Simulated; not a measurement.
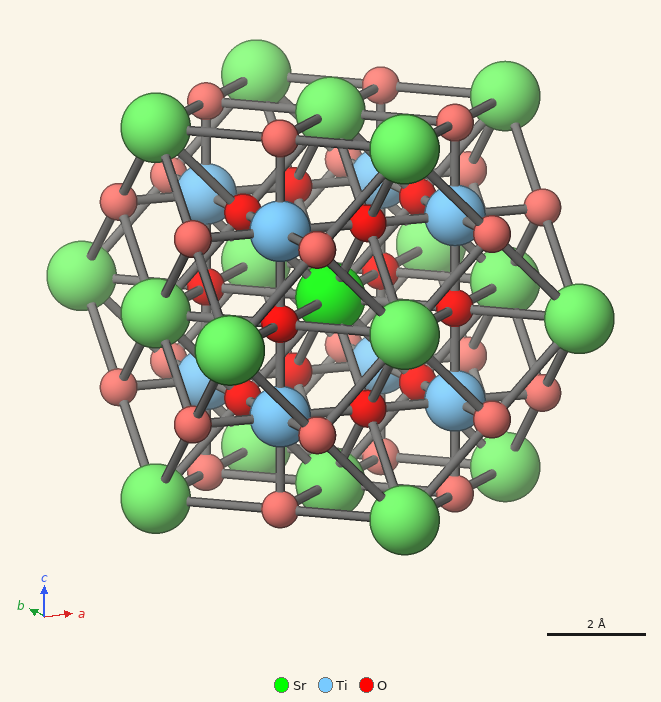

*The structure (ball-and-stick view of the cell of the calculation, seen slightly off an axis; neighbours outside the cell are drawn fainter).*

# Single-point calculation of SrTiO$_{3}$

The run: single-point calculation of SrTiO$_{3}$ (Pm-3m, 5 atoms in the cell). Method and program: DFT PBE, scalar-relativistic, plane waves, PAW, no spin polarisation.

The structure derives from an entry of the Crystallography Open Database.

### Log
```
Engine: dft, aarch64-unknown-linux-gnu
Pseudopotentials: kind: paw
Pseudopotential: Sr, paw, valence charge 10, recommended cutoff 420 eV (normal), Sr.paw
Pseudopotential: Ti, paw, valence charge 12, recommended cutoff 420 eV (normal), Ti.paw
Pseudopotential: O, paw, valence charge 6, recommended cutoff 420 eV (normal), O.paw
Functional definition: PBE
  parameter kappa = 0.804
  parameter beta = 0.06672455060314922
  exchange = pbe_x(kappa = kappa, mu = beta*pi^2/3)
  correlation = pbe_c(beta = beta)
Crystal: 5 atoms, lattice volume = 59.560 Å³
Basis set: ecut = 420 eV, 1189 PW (Γ), exchange–correlation on 54×54×54 points (8 copies of the dense FFT grid, shifted against one another)
Bands: 25, of which v1, the nominal top of the filled ones, is band 20 counted from 1 (19 counted from 0)
Symmetry: 48 space group operations
Space group: Pm-3m (ITA 221), of the structure as read, at distance tolerance 3.9e-5 Å
k-points: 20 of 216
Non-local potential: Sr, projectors of the file, l = 0: 3, l = 1: 2, l = 2: 2
Non-local potential: Ti, projectors of the file, l = 0: 3, l = 1: 2, l = 2: 3, l = 3: 1
Non-local potential: O, projectors of the file, l = 0: 2, l = 1: 2, l = 2: 1
PAW form: soft (Blöchl's): semilocal exchange-correlation on the pseudo side does not see the compensation charge
PAW one-centre angular grid: Sr, 110 points (default); XC on 64 Gauss nodes
PAW one-centre angular grid: Ti, 590 points (default); XC on 64 Gauss nodes
PAW one-centre angular grid: O, 110 points (default); XC on 64 Gauss nodes
Initial density: superposition of atomic densities (neutral atoms: chi_scale 0, normalization atom), corrected by the library's trained network
Initial wavefunctions: pseudopotential atomic-orbital guess
Functional: x = pbe(κ = 0.804, μ = 0.2195149727645171), c = pbe(β = 0.06672455060314922)
SCF iter   1: F=—  HF=-7754.465210 eV  |F-HF|=—  |Δ(HF+E_count)|=         —  Δρ=2.01e-3  dr2=1.35e-3  ethr=1.77e-3  ⟨swp⟩=7.4  Hψ=2605  notcnv=0
preconditioner: auto → Resta (q_TF=auto, 2.553 Å⁻¹)  ε∞=5.6  [insulator: Δε(μ)=1.868 eV  Ē_g=12.253 eV  σ=0.050 eV  W_gap=1.00  n_scr=18 (ndim 8)  ℏωp=26.4 eV  f_vac=0.000  D(μ)=0.00/eV (n_scr^D=0)  ε∞_Penn≈5.6]
SCF iter   2: F=—  HF=-7754.467421 eV  |F-HF|=—  |Δ(HF+E_count)|=   2.21e-3  Δρ=9.43e-4  dr2=2.18e-4  ethr=3.37e-6  ⟨swp⟩=3.5  Hψ=1122  notcnv=0
SCF iter   3: F=—  HF=-7754.467547 eV  |F-HF|=—  |Δ(HF+E_count)|=   1.25e-4  Δρ=2.18e-4  dr2=1.91e-5  ethr=5.44e-7  ⟨swp⟩=2.4  Hψ=683  notcnv=0  defer=1
SCF iter   4: F=—  HF=-7754.468179 eV  |F-HF|=—  |Δ(HF+E_count)|=   6.33e-4  Δρ=3.88e-5  dr2=1.27e-6  ethr=4.77e-8  ⟨swp⟩=2.0  Hψ=852  notcnv=0  defer=2
SCF iter   5: F=—  HF=-7754.468179 eV  |F-HF|=—  |Δ(HF+E_count)|=   9.54e-8  Δρ=1.78e-5  dr2=3.43e-7  ethr=3.16e-9  ⟨swp⟩=2.1  Hψ=686  notcnv=0  defer=2
SCF iter   6: F=-7754.468179 eV  HF=-7754.468179 eV  |F-HF|=1.40e-8  |Δ(HF+E_count)|=   5.93e-8  Δρ=4.06e-6  dr2=2.04e-8  ethr=2.50e-10  ⟨swp⟩=8.9  Hψ=2447  notcnv=0
SCF 1 converged in 6 iterations: F = -7754.468179 eV  dr2 = 2.04e-8
  greatest PAW one-centre occupation: 0.999 electrons in one spin orbital (limit 2), on the Ti atom at site 1 (counted from 0), in its partial waves of l = 0
```

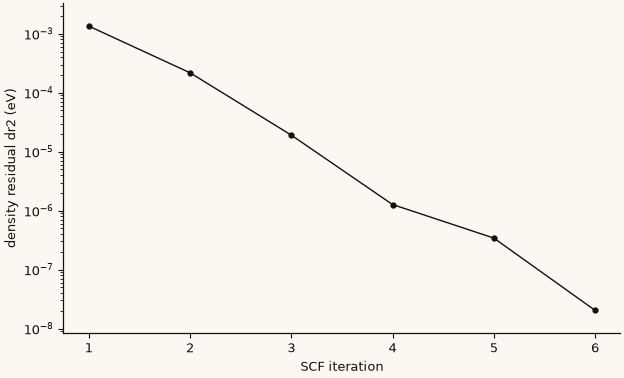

*Convergence of the self-consistent field: density residual dr2 against the SCF iteration.*

The residual falls at every step.

```
SCF converged after 6 iterations
Free energy (F): -7754.468179 eV
Harris-Foulkes:  -7754.468179 eV  (|F-HF|=1.40e-8)
Internal energy: -7754.468179 eV  (E = F + TS)
E sigma→0 (E₀):  -7754.468179 eV
Fermi energy:    10.934152 eV
--- Per-component energies (eV) ---
  E_band       = -204.887132
  E_kinetic    = 1048.523840
  E_local      = -2384.443618  (includes V_loc(G=0)·N_el)
  E_nonlocal   = 348.034959
  E_hartree    = 834.931658
  E_xc         = -496.673789
  E_vxc        = -572.529713  (∫ρ·V_xc dr)
  E_paw        = -4213.753861  (= ΣΔE_a)
  E_vpaw       = -314.340451  (= ΣTr[D̂ρ^β])
  E_aug_tail   = 0.007572  (compensation charges beyond the density's cutoff)
  E_ewald      = -2891.094941
  E_smearing   = -0.000000  (= −TS)
  E_closure    = 0.000000  (closes the sum)
  Σ components = -7754.468179   (vs F -7754.468179, Δ=0.00e0)
--- Forces (eV/Å), atoms counted from 1 ---
  atom   1  Sr    -0.00000000    -0.00000000     0.00000000
  atom   2  Ti    -0.00000000    -0.00000000     0.00000000
  atom   3  O     -0.00000000    -0.00000000     0.00000000
  atom   4  O      0.00000000     0.00000000     0.00000000
  atom   5  O      0.00000000     0.00000000     0.00000000
  max |Σ_I F_I| component: 1.05e-29 eV/Å
--- Stress (GPa, compression-positive) ---
        4.285144      -0.000000      -0.000000
       -0.000000       4.285144       0.000000
        0.000000      -0.000000       4.285144
  P = ⅓ Tr σ = 4.2851 GPa (42.851 kbar)
--- Band table (eV; the first three rows and the last of 20) ---
  k-point 0: bands = ["-46.4029", "-22.7227", "-22.6651", "-22.6651", "-22.6651", "-7.4255", "-6.4430", "-6.4430", "-4.7185", "-4.7185", "-4.7185", "7.1798", "7.1798", "7.1798", "8.8189", "8.8189", "8.8189", "9.6459", "9.6459", "9.6459", "11.8769", "11.8769", "11.8769", "14.3363", "14.3363"]
  k-point 1: bands = ["-46.4026", "-22.7595", "-22.6644", "-22.6644", "-22.6400", "-7.4418", "-6.4349", "-6.4333", "-4.7067", "-4.7067", "-4.5469", "6.8294", "7.1625", "7.1625", "8.4837", "8.4837", "8.5927", "8.8904", "9.4972", "9.4972", "11.9168", "12.4475", "12.4475", "14.3418", "15.0781"]
  k-point 2: bands = ["-46.4019", "-22.8102", "-22.6628", "-22.6628", "-22.6123", "-7.5615", "-6.4136", "-6.2544", "-4.6829", "-4.6829", "-4.2628", "6.0789", "7.1453", "7.1453", "7.8853", "7.9127", "7.9127", "8.1957", "9.3320", "9.3320", "11.9995", "13.3756", "13.3756", "14.3483", "16.1176"]
  k-point 19: bands = ["-46.3991", "-22.7294", "-22.7294", "-22.7294", "-22.6615", "-6.0796", "-6.0796", "-6.0796", "-4.9844", "-4.9844", "-4.9844", "5.3727", "5.8319", "5.8319", "6.2700", "6.2700", "6.2700", "9.9914", "9.9914", "9.9914", "14.4784", "14.4784", "14.4784", "16.9687", "16.9687"]
```

This output came from the following input.

### Input file
```yaml
crystal:
  lattice:
    - [3.90528, 0.0, 0.0]
    - [0.0, 3.90528, 0.0]
    - [0.0, 0.0, 3.90528]
  atoms:
    - { symbol: Sr, position: [0.5, 0.5, 0.5] }
    - { symbol: Ti, position: [0.0, 0.0, 0.0] }
    - { symbol: O, position: [0.5, 0.0, 0.0] }
    - { symbol: O, position: [0.0, 0.5, 0.0] }
    - { symbol: O, position: [0.0, 0.0, 0.5] }
basis:
  ecutwfc: 420
  ecutrho_ratio: 4
kpoints:
  mp_grid: { grid: [6, 6, 6] }
hamiltonian:
  xc: pbe
scf:
  occupations: { method: gaussian, width: 0.05 }
output:
  forces: true
  stress: true
  eigenvalues: true
```

Launched with:
```bash
dft run input.yaml --threads 8 --pin off --max-ram 22528MiB --backend cpu --events-out ev --progress --plain --runs-dir out
```

### Summary

```csv
quantity,value
outcome,converged
space group (tolerance 0.01 Å),Pm-3m (221)
electrons treated,40
free energy,−7754.4682 eV
Fermi energy,10.934 eV
gap on the k-point mesh,1.89 eV
pressure,4.29 GPa
largest force (length of the vector),under 0.001 eV/Å
hardware,"8 threads of Arm Neoverse V2, 128 GiB of memory available, shared host"
peak memory,0.45 GiB
```

The PBE single point behind this (5 atoms in its input) needed 0.5 s of wall time on 8 threads of Arm Neoverse V2. The machine was shared with other jobs. The program was a development build.
